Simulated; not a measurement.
# V_P (0) in a 54-atom cell of BP (F-43m)

One charge state (0) of a vacancy in BP (F-43m), run in a cell of 54 host atoms with 1 P taken out.

Method: plane-wave PAW DFT, r2SCAN and PBEsol; relaxation and single points of a defect supercell.

### Step 1. The starting structure

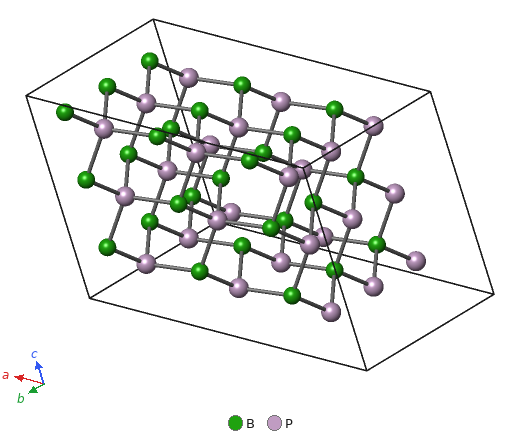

The cell as given, from a free direction (boron green, phosphorus pink).

The cell holds 53 atoms: 27 B and 26 P. Cell: a = 9.623 Å, b = 9.623 Å, c = 9.623 Å, α = 60.0°, β = 60.0°, γ = 60.0°. It derives from BP (space group F-43m). Nearest the centre at fractional (0.250, 0.583, 0.583): B34 at 1.96 Å, B16 at 1.96 Å, B28 at 1.96 Å, B32 at 1.96 Å, P15 at 3.21 Å, P21 at 3.21 Å, P6 at 3.21 Å, P13 at 3.21 Å.

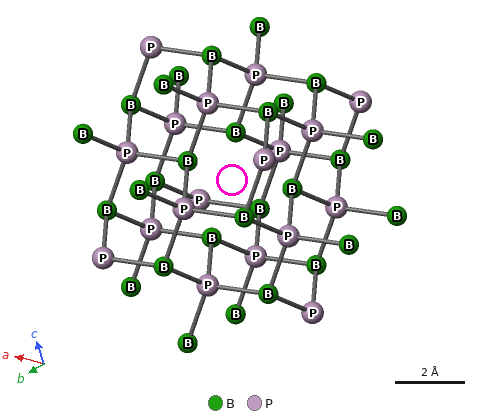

The atoms within 5 Å of the centre. A ring marks the centre wherever it is empty.

As a file:

```xyz
53
Lattice="0.0000 6.8048 6.8048 6.8048 0.0000 6.8048 6.8048 6.8048 0.0000" Properties=species:S:1:pos:R:3 pbc="T T T"
B     0.0000    0.0000    0.0000
P     3.4024    3.4024    3.4024
B     2.2683    2.2683    0.0000
P     5.6707    5.6707    3.4024
B     4.5365    4.5365    0.0000
P     7.9389    7.9389    3.4024
B     2.2683    0.0000    2.2683
P     5.6707    3.4024    5.6707
B     4.5365    2.2683    2.2683
B     6.8048    4.5365    2.2683
P    10.2072    7.9389    5.6707
B     4.5365    0.0000    4.5365
P     7.9389    3.4024    7.9389
B     6.8048    2.2683    4.5365
P    10.2072    5.6707    7.9389
B     9.0731    4.5365    4.5365
P    12.4755    7.9389    7.9389
B     0.0000    2.2683    2.2683
P     3.4024    5.6707    5.6707
B     2.2683    4.5365    2.2683
P     5.6707    7.9389    5.6707
B     4.5365    6.8048    2.2683
P     7.9389   10.2072    5.6707
B     2.2683    2.2683    4.5365
P     5.6707    5.6707    7.9389
B     4.5365    4.5365    4.5365
P     7.9389    7.9389    7.9389
B     6.8048    6.8048    4.5365
P    10.2072   10.2072    7.9389
B     4.5365    2.2683    6.8048
P     7.9389    5.6707   10.2072
B     6.8048    4.5365    6.8048
P    10.2072    7.9389   10.2072
B     9.0731    6.8048    6.8048
P    12.4755   10.2072   10.2072
B     0.0000    4.5365    4.5365
P     3.4024    7.9389    7.9389
B     2.2683    6.8048    4.5365
P     5.6707   10.2072    7.9389
B     4.5365    9.0731    4.5365
P     7.9389   12.4755    7.9389
B     2.2683    4.5365    6.8048
P     5.6707    7.9389   10.2072
B     4.5365    6.8048    6.8048
P     7.9389   10.2072   10.2072
B     6.8048    9.0731    6.8048
P    10.2072   12.4755   10.2072
B     4.5365    4.5365    9.0731
P     7.9389    7.9389   12.4755
B     6.8048    6.8048    9.0731
P    10.2072   10.2072   12.4755
B     9.0731    9.0731    9.0731
P    12.4755   12.4755   12.4755
```

The host's dielectric constants go in as inputs: 9.31 for the electrons alone, 9.42 with the ions, computed on the host (DFPT, PBEsol, on the r2SCAN cell), and a cell off the functional's own equilibrium shifts the ionic part.

The cell's shortest repeat is 9.6 Å.

Spin is on, and the cell's moment is fixed at 1 μB.

### Step 2. Relaxing the atoms, r2SCAN

Random displacements of about 0.05 Å break the site symmetry at the start, so that the relaxation can reach a distorted minimum if there is one. Forces are taken on a 2×2×2 shifted mesh. The electron count is odd, so at least one spin is unpaired; this run locks the moment at 1 μB.

Input file q0_M1.relax/input.yaml:

```yaml
crystal:
  lattice:
    - [0.0, 2.26826757, 2.26826757]
    - [2.26826757, 0.0, 2.26826757]
    - [2.26826757, 2.26826757, 0.0]
  atoms:
    - { symbol: B, position: [0.0, 0.0, 0.0] }
    - { symbol: P, position: [0.75, 0.75, 0.75] }
  supercell: [3, 3, 3]
  defects: [{ vacancy: 9 }]
basis:
  ecutwfc: 500
  xc_grid: 2
hamiltonian:
  xc: r2scan
kpoints:
  mp_grid: { grid: [2, 2, 2], shift: [0.5, 0.5, 0.5] }
magnetization:
  spin_polarized: true
  initial_magnetization: 1
  spin_locking: { lock_magnetization: hard }
scf:
  occupations: { method: fixed }
  max_iter: 60
output:
  forces: true
  charged_corrections: { epsilon: 9.31, static_epsilon: 9.42 }
relax:
  f_tol: 0.02
  max_steps: 80
  random_displacement: { amplitude: 0.05, seed: 3614 }
checkpoint:
  write: "../q0_M1.relax.run"
  compress: false
  write_wavefunctions: true
  write_every: 100000
```

The run is started by

```console
dft run input.yaml --threads 4 --pin off --max-ram 7536MiB --backend cpu --events-out ev --progress --plain --runs-dir out
```

Numbers of over 12 decimals in the logs are rounded to 6 here.

Log:

```text
[... repeated set-up lines and file paths are left out, and long positions are rounded to six places ...]
Warning: This run holds its total moment fixed (magnetization.spin_locking.lock_magnetization: hard) and mixes its density by anderson or broyden (scf.mixing.algorithm, typed or taken by auto). [...]
Engine: dft, aarch64-unknown-linux-gnu
Pseudopotentials: kind: paw
Pseudopotential: B, paw, valence charge 3, recommended cutoff 500 eV (meta_gga), B.paw
Pseudopotential: P, paw, valence charge 5, recommended cutoff 500 eV (meta_gga), P.paw
Functional definition: r2SCAN
  parameter k0 = 0.174
  parameter k1 = 0.065
  parameter a1 = 4.9479
  exchange = r2scan_x(k0 = k0, k1 = k1, a1 = a1)
  correlation = r2scan_c
Crystal: 53 atoms, lattice volume = 630.197 Å³
Basis set: ecut = 500 eV, 16049 PW (Γ), exchange–correlation on 144×144×144 points (8 copies of the dense FFT grid, shifted against one another)
Bands: 159, of which v1, the nominal top of the filled ones, is band 106 counted from 1 (105 counted from 0)
Symmetry: 1 space group operations
k-points: 4 of 8 (time reversal used)
Non-local potential: B, projectors of the file, l = 0: 2, l = 1: 2, l = 2: 1
Non-local potential: P, projectors of the file, l = 0: 2, l = 1: 2, l = 2: 2
PAW form: soft (Blöchl's): semilocal exchange-correlation on the pseudo side does not see the compensation charge
PAW frozen core: B, regenerated for the run's functional (the file was generated under x = pbe(κ = 0.804, μ = 0.219515), c = pbe(β = 0.066725))
PAW frozen core: P, regenerated for the run's functional (the file was generated under x = pbe(κ = 0.804, μ = 0.219515), c = pbe(β = 0.066725))
PAW one-centre angular grid: B, 302 points (default); XC on 160 Gauss nodes
PAW one-centre angular grid: P, 302 points (default); XC on 160 Gauss nodes
Initial density: superposition of atomic densities (chi_scale 0.1, normalization cell)
Starting moments: Σ|m| = 1 μB on 53 of 53 sites
Initial wavefunctions: pseudopotential atomic-orbital guess
Functional: x = r2scan, c = r2scan; τ floored in thin density (d = 2e-4 eV/Å³)
SCF iter   1: F=—  HF=-23993.189703 eV  |F-HF|=—  |Δ(HF+E_count)|=         —  Δρ=4.21e-2 (↑4.18e-2 ↓4.21e-2)  dr2=4.54e1  dr2_τ=1.30e0  dr2_m=3.66e-2  M=1.000 μB ∫|m|=1.005 μB  β_m=1.20  ethr=3.10e-3  ⟨swp⟩=5.0  Hψ=4516  notcnv=0  defer=398
preconditioner: auto → Resta (q_TF=auto, 2.273 Å⁻¹)  ε∞=4.5  [insulator: Δε(μ)=0.192 eV  Ē_g=11.511 eV  n_scr=136 (ndim 8)  ℏωp=21.5 eV  f_vac=0.000  ε∞_Penn≈4.5]
spin=Collinear: Resta preconditioning applied to the charge; magnetization (m = ρ↑ − ρ↓) channel mixes plain (no charge-response kernel on spin).
SCF iter   2: F=—  HF=-23986.993235 eV  |F-HF|=—  |Δ(HF+E_count)|=    6.20e0  Δρ=2.91e-2 (↑2.90e-2 ↓2.91e-2)  dr2=2.07e1  dr2_τ=3.71e-2  dr2_m=1.39e-3  M=1.000 μB ∫|m|=1.115 μB  β_m=1.20  ethr=3.10e-3  ⟨swp⟩=2.4  Hψ=1990  notcnv=0  defer=400  κ⁻¹=1.0e0(r=1)
SCF iter   3: F=—  HF=-23983.856755 eV  |F-HF|=—  |Δ(HF+E_count)|=    3.14e0  Δρ=9.89e-3 (↑9.89e-3 ↓9.85e-3)  dr2=2.20e0  dr2_τ=8.53e-3  dr2_m=8.20e-4  M=1.000 μB ∫|m|=1.228 μB  β_m=1.20  ethr=3.10e-3  ⟨swp⟩=2.2  Hψ=1773  notcnv=0  defer=403  κ⁻¹=5.6e-2(r=2)
SCF iter   4: F=—  HF=-23983.819545 eV  |F-HF|=—  |Δ(HF+E_count)|=   3.72e-2  Δρ=4.93e-3 (↑4.93e-3 ↓4.87e-3)  dr2=6.16e-1  dr2_τ=1.53e-3  dr2_m=1.22e-4  M=1.000 μB ∫|m|=1.209 μB  β_m=1.20  ethr=1.04e-3  ⟨swp⟩=2.4  Hψ=1420  notcnv=0  defer=411  κ⁻¹=7.2e-3(r=3)
SCF iter   5: F=—  HF=-23983.794568 eV  |F-HF|=—  |Δ(HF+E_count)|=   2.50e-2  Δρ=1.05e-3 (↑1.05e-3 ↓9.39e-4)  dr2=1.50e-2  dr2_τ=5.17e-4  dr2_m=2.96e-4  M=1.000 μB ∫|m|=1.171 μB  β_m=1.20  ethr=2.92e-4  ⟨swp⟩=2.8  Hψ=1748  notcnv=0  defer=411  κ⁻¹=1.2e-4(r=4)
SCF iter   6: F=—  HF=-23983.797922 eV  |F-HF|=—  |Δ(HF+E_count)|=   3.35e-3  Δρ=6.60e-4 (↑6.34e-4 ↓6.60e-4)  dr2=6.18e-3  dr2_τ=1.56e-4  dr2_m=2.70e-5  M=1.000 μB ∫|m|=1.204 μB  β_m=1.20  ethr=7.11e-6  ⟨swp⟩=3.2  Hψ=1602  notcnv=0  defer=407  κ⁻¹=9.4e-5(r=5)
SCF iter   7: F=—  HF=-23983.800668 eV  |F-HF|=—  |Δ(HF+E_count)|=   2.75e-3  Δρ=2.39e-4 (↑2.10e-4 ↓2.39e-4)  dr2=7.51e-4  dr2_τ=1.30e-5  dr2_m=2.50e-5  M=1.000 μB ∫|m|=1.218 μB  β_m=1.20  ethr=2.93e-6  ⟨swp⟩=2.9  Hψ=2079  notcnv=0  defer=412  κ⁻¹=1.5e-5(r=6)
SCF iter   8: F=—  HF=-23983.801219 eV  |F-HF|=—  |Δ(HF+E_count)|=   5.51e-4  Δρ=8.85e-5 (↑8.85e-5 ↓8.34e-5)  dr2=1.26e-4  dr2_τ=1.49e-6  dr2_m=1.23e-6  M=1.000 μB ∫|m|=1.201 μB  β_m=1.20  ethr=3.56e-7  ⟨swp⟩=2.5  Hψ=1666  notcnv=0  defer=412  κ⁻¹=4.6e-6(r=7)
SCF iter   9: F=—  HF=-23983.801270 eV  |F-HF|=—  |Δ(HF+E_count)|=   5.03e-5  Δρ=2.60e-5 (↑2.28e-5 ↓2.60e-5)  dr2=1.19e-5  dr2_τ=3.37e-7  dr2_m=5.39e-7  M=1.000 μB ∫|m|=1.199 μB  β_m=1.20  ethr=5.95e-8  ⟨swp⟩=2.2  Hψ=1633  notcnv=0  defer=412  κ⁻¹=6.3e-7(r=8)
SCF iter  10: F=—  HF=-23983.801267 eV  |F-HF|=—  |Δ(HF+E_count)|=   2.91e-6  Δρ=1.24e-5 (↑1.17e-5 ↓1.24e-5)  dr2=2.99e-6  dr2_τ=1.05e-7  dr2_m=3.72e-8  M=1.000 μB ∫|m|=1.200 μB  β_m=1.20  ethr=4.74e-9  ⟨swp⟩=4.5  Hψ=3131  notcnv=0  κ⁻¹=1.1e-7(r=8)
SCF iter  11: F=-23983.801265 eV  HF=-23983.801265 eV  |F-HF|=1.44e-7  |Δ(HF+E_count)|=   1.78e-6  Δρ=6.18e-6 (↑6.18e-6 ↓5.14e-6)  dr2=7.58e-7  dr2_τ=1.67e-8  dr2_m=1.42e-8  M=1.000 μB ∫|m|=1.201 μB  ethr=1.41e-9  ⟨swp⟩=4.0  Hψ=2866  notcnv=0
SCF 1 converged in 11 iterations: F = -23983.801265 eV  dr2 = 7.58e-7
  greatest PAW one-centre occupation: 0.776 electrons in one spin orbital (limit 2), on the P atom at site 52 (counted from 0), in its partial waves of l = 0
relax step   1: F+E_penalty+E_count = -23983.80126516 eV  Δ(F+E_penalty+E_count) = +0.000e0 eV  max|allowed force component| = 1.747e0 eV/Å  Δτ_max = 0.0000 Å  (11 SCF iters, dr2 threshold 1.00e-5 eV, accepted)
[... the SCF cycles and remarks between the steps are left out from here to the last step ...]
relax step   2: F+E_penalty+E_count = -23985.24783894 eV  Δ(F+E_penalty+E_count) = -1.447e0 eV  max|allowed force component| = 9.236e-1 eV/Å  Δτ_max = 0.0971 Å  (8 SCF iters, dr2 threshold 1.00e-4 eV, accepted)
relax step   3: F+E_penalty+E_count = -23985.63027500 eV  Δ(F+E_penalty+E_count) = -3.824e-1 eV  max|allowed force component| = 8.790e-2 eV/Å  Δτ_max = 0.0858 Å  (8 SCF iters, dr2 threshold 5.33e-5 eV, accepted)
relax step   4: F+E_penalty+E_count = -23985.63187100 eV  Δ(F+E_penalty+E_count) = -1.596e-3 eV  max|allowed force component| = 3.662e-2 eV/Å  Δτ_max = 0.0250 Å  (9 SCF iters, dr2 threshold 4.83e-7 eV, accepted)
SCF iter   1: F=—  HF=-23985.632563 eV  |F-HF|=—  |Δ(HF+E_count)|=         —  Δρ=2.22e-4 (↑2.01e-4 ↓2.22e-4)  dr2=1.24e-3  dr2_τ=1.23e-4  dr2_m=1.48e-5  M=1.000 μB ∫|m|=1.185 μB  β_m=1.20  ethr=6.12e-6  ⟨swp⟩=5.9  Hψ=2573  notcnv=0  defer=411
SCF iter   2: F=—  HF=-23985.633034 eV  |F-HF|=—  |Δ(HF+E_count)|=   4.71e-4  Δρ=1.46e-4 (↑1.46e-4 ↓1.45e-4)  dr2=5.03e-4  dr2_τ=9.52e-7  dr2_m=8.42e-7  M=1.000 μB ∫|m|=1.185 μB  β_m=1.20  ethr=5.88e-7  ⟨swp⟩=3.1  Hψ=1905  notcnv=0  defer=411  κ⁻¹=1.0e0(r=1)
SCF iter   3: F=—  HF=-23985.632970 eV  |F-HF|=—  |Δ(HF+E_count)|=   6.35e-5  Δρ=7.07e-5 (↑7.07e-5 ↓6.88e-5)  dr2=9.11e-5  dr2_τ=2.55e-7  dr2_m=2.75e-7  M=1.000 μB ∫|m|=1.186 μB  β_m=1.20  ethr=2.39e-7  ⟨swp⟩=2.6  Hψ=1506  notcnv=0  defer=411  κ⁻¹=1.4e-1(r=2)
SCF iter   4: F=—  HF=-23985.632765 eV  |F-HF|=—  |Δ(HF+E_count)|=   2.05e-4  Δρ=2.79e-5 (↑2.79e-5 ↓2.69e-5)  dr2=1.66e-5  dr2_τ=4.72e-8  dr2_m=8.53e-8  M=1.000 μB ∫|m|=1.186 μB  β_m=1.20  ethr=4.32e-8  ⟨swp⟩=2.6  Hψ=1751  notcnv=0  defer=411  κ⁻¹=1.1e-2(r=3)
SCF iter   5: F=—  HF=-23985.632766 eV  |F-HF|=—  |Δ(HF+E_count)|=   1.40e-6  Δρ=9.44e-6 (↑7.83e-6 ↓9.44e-6)  dr2=1.76e-6  dr2_τ=8.41e-9  dr2_m=5.00e-8  M=1.000 μB ∫|m|=1.186 μB  β_m=1.20  ethr=7.86e-9  ⟨swp⟩=2.9  Hψ=1509  notcnv=0  defer=411  κ⁻¹=1.7e-3(r=4)
SCF iter   6: F=—  HF=-23985.632767 eV  |F-HF|=—  |Δ(HF+E_count)|=   6.96e-7  Δρ=4.78e-6 (↑4.46e-6 ↓4.78e-6)  dr2=5.42e-7  dr2_τ=1.63e-9  dr2_m=8.27e-9  M=1.000 μB ∫|m|=1.186 μB  β_m=1.20  ethr=8.33e-10  ⟨swp⟩=2.9  Hψ=1462  notcnv=0  defer=411  κ⁻¹=5.7e-4(r=5)
SCF iter   7: F=—  HF=-23985.632767 eV  |F-HF|=—  |Δ(HF+E_count)|=   1.97e-7  Δρ=1.88e-6 (↑1.88e-6 ↓1.72e-6)  dr2=7.20e-8  dr2_τ=4.47e-10  dr2_m=2.48e-9  M=1.000 μB ∫|m|=1.186 μB  β_m=1.20  ethr=4.74e-11  ⟨swp⟩=3.0  Hψ=4142  notcnv=0  κ⁻¹=7.8e-5(r=6)
SCF iter   8: F=-23985.632767 eV  HF=-23985.632767 eV  |F-HF|=1.10e-8  |Δ(HF+E_count)|=   5.17e-8  Δρ=8.49e-7 (↑8.49e-7 ↓8.08e-7)  dr2=1.75e-8  dr2_τ=1.09e-10  dr2_m=1.49e-10  M=1.000 μB ∫|m|=1.186 μB  ethr=3.41e-11  ⟨swp⟩=4.5  Hψ=2980  notcnv=0
SCF 5 converged in 8 iterations: F = -23985.632767 eV  dr2 = 1.75e-8
relax step   5: F+E_penalty+E_count = -23985.63276739 eV  Δ(F+E_penalty+E_count) = -8.964e-4 eV  max|allowed force component| = 9.238e-3 eV/Å  Δτ_max = 0.0097 Å  (8 SCF iters, accepted)
NSCF: frozen V_eff on 4 k-points
the band table was solved once a step of the walk had ended and its energy, with any forces and stress, was formed, with the checks that follow a solve (7535 applications of the Hamiltonian). They found nothing against the state; [...]
iter 1 solved again at ethr=8.26e-12 eV; its pass at ethr=3.10e-3 eV (dr2=1.74e-8 eV) is discarded
SCF iter   1: F=—  HF=-23985.632767 eV  |F-HF|=—  |Δ(HF+E_count)|=         —  Δρ=8.48e-7 (↑8.48e-7 ↓8.08e-7)  dr2=1.74e-8  dr2_τ=1.09e-10  dr2_m=1.48e-10  M=1.000 μB ∫|m|=1.186 μB  β_m=1.20  ethr=8.26e-12  ⟨swp⟩=1.0  Hψ=3536  notcnv=0
SCF iter   2: F=-23985.632767 eV  HF=-23985.632767 eV  |F-HF|=8.21e-9  |Δ(HF+E_count)|=   6.18e-9  Δρ=6.32e-7 (↑6.32e-7 ↓6.21e-7)  dr2=9.71e-9  dr2_τ=5.33e-11  dr2_m=1.16e-11  M=1.000 μB ∫|m|=1.186 μB  ethr=8.26e-12  ⟨swp⟩=3.0  Hψ=2165  notcnv=0
SCF 6 converged in 2 iterations: F = -23985.632767 eV  dr2 = 9.71e-9
NSCF: frozen V_eff on 4 k-points
the band table was solved once a step of the walk had ended and its energy, with any forces and stress, was formed, with the checks that follow a solve (4752 applications of the Hamiltonian). They found nothing against the state; [...]
SCF converged after 2 iterations
Stability not checked: this state was not tested for a lower state beside it, because the mixer in use, unlike msr1, does not test its closes by its own steps (another_mixer; see scf.mixing.algorithm and scf.lower_state_search)
Magnetization: 1.0000 μB (106.0000 up, 105.0000 down)
Absolute magnetization: 1.1892 μB (∫|ρ↑−ρ↓|, with the PAW one-centre terms)
Spin contamination: 0.0185 ħ² per cell (⟨S²⟩ above its minimum at these occupations)
Per-site moments (μB) at R_I (Å): [(0.00199979, 0.810092), (-0.000775313, 0.810192), (0.00322427, 0.808311), [... 50 left out ...]
Free energy (F): -23985.632767 eV
Harris-Foulkes:  -23985.632767 eV  (|F-HF|=8.21e-9)
Internal energy: -23985.632767 eV  (E = F + TS)
E sigma→0 (E₀):  -23985.632767 eV
Fermi energy:    9.976947 (↑ 9.976947, ↓ 8.691329) eV
--- Per-component energies (eV) ---
  E_band       = 434.601167
  E_kinetic    = 3194.108334
  E_local      = -2009.042714  (includes V_loc(G=0)·N_el)
  E_nonlocal   = 1161.911917
  E_hartree    = 540.429569
  E_xc         = -2394.084974
  E_vxc        = -2844.646146  (∫ρ·V_xc dr)
  E_paw        = -17131.545300  (= ΣΔE_a)
  E_vpaw       = -278.765821  (= ΣTr[D̂ρ^β])
  E_aug_tail   = -0.000027  (compensation charges beyond the density's cutoff)
  E_vtau       = 130.176609  (kinetic-family band-sum trace: ∫τ·v_τ [+ j·A + Jᵃ·Aᵃ] dr)
  E_ewald      = -7344.549741
  E_core_change = -2.859832  (= ΣΔE_core)
  E_smearing   = -0.000000  (= −TS)
  E_closure    = 0.000000  (closes the sum)
  Σ components = -23985.632767   (vs F -23985.632767, Δ=0.00e0)
--- Forces (eV/Å), atoms counted from 1 ---
  atom   1  B      0.00029808     0.00057508     0.00086887
  atom   2  P      0.00162341    -0.00159523    -0.00405992
  [... 3 atoms left out ...]
  atom   6  P      0.00747922     0.00695767    -0.00744490
  [... 4 atoms left out ...]
  atom  11  P      0.00217527     0.00219032    -0.00364100
  [... 1 atom left out ...]
  atom  13  P      0.00140443    -0.00003348    -0.00023356
  [... 1 atom left out ...]
  atom  15  P      0.00159990    -0.00241566     0.00205817
  atom  16  B      0.00381142    -0.00359926    -0.00042560
  [... 10 atoms left out ...]
  atom  27  P     -0.00237253     0.00129949     0.00289067
  atom  28  B      0.00000350    -0.00281587     0.00137313
  [... 3 atoms left out ...]
  atom  32  B     -0.00286313    -0.00460847     0.00328374
  [... 1 atom left out ...]
  atom  34  B      0.00516207     0.00527270     0.00590824
  [... 16 atoms left out ...]
  atom  51  P      0.00019264    -0.00053261    -0.00022839
  [... 2 atoms left out ...]
  max |Σ_I F_I| component: 1.36e-3 eV/Å
--- Band table (eV; the first three rows and the last of 8) ---
  k-point 0 ↑: bands = ["-7.2222", "-6.2072", "-5.5903", "-5.5902", [... 151 left out ...] "15.1088", "15.4861", "15.4862", "15.7146"]
  k-point 1 ↑: bands = ["-6.8874", "-6.5383", "-6.1944", "-5.9071", [... 151 left out ...] "15.2058", "15.3041", "15.3150", "15.5019"]
  [... further k-points left out ...]
--- Relaxed structure (5 steps of the walk, 5 accepted, 0 SCFs on fresh bases) ---
  F+E_penalty+E_count = -23985.63276739 eV   max|allowed force component| = 9.238e-3 eV/Å
  atoms:
    - { symbol: B, position: [-0.000163, 0.000519, -0.000248] }
    - { symbol: P, position: [0.249943, 0.250412, 0.249613] }
    [... 3 atoms left out ...]
    - { symbol: P, position: [0.249363, 0.253277, 0.914727] }
    [... 4 atoms left out ...]
    - { symbol: P, position: [0.249498, 0.583309, 0.914876] }
    [... 1 atom left out ...]
    - { symbol: P, position: [0.249346, 0.915579, 0.252454] }
    [... 1 atom left out ...]
    - { symbol: P, position: [0.249491, 0.915677, 0.582523] }
    - { symbol: B, position: [-0.018282, 0.673180, 0.672392] }
    [... 10 atoms left out ...]
    - { symbol: P, position: [0.581851, 0.583295, 0.582535] }
    - { symbol: B, position: [0.339384, 0.315450, 0.672419] }
    [... 3 atoms left out ...]
    - { symbol: B, position: [0.339342, 0.673176, 0.314771] }
    [... 1 atom left out ...]
    - { symbol: B, position: [0.340124, 0.673950, 0.673156] }
    [... 16 atoms left out ...]
    - { symbol: P, position: [0.919434, 0.915582, 0.582372] }
    [... 2 atoms left out ...]
```

Elapsed: 4.5 min, on 4 threads of Arm Neoverse V2, shared host; peak memory 3.5 GiB; 18 min of CPU time.

(Continued in part 2 of 2.)

[Logs are printed without paths, hosts, clocks, repeated set-up lines and the standing remarks that a program may print on its own settings, such as how far it seeks lower states.]

[Hosts, paths, dates, database ids (printed as entryN), source tags and the programs' standing remarks are cut or masked in the printed files.]

[A defect's name tells the site on which it was built; relaxed atoms can leave that site.]

[For some hosts the program warned that the k-mesh of the response run may be too coarse for force constants and the static dielectric constant; such warnings are not shown here.]
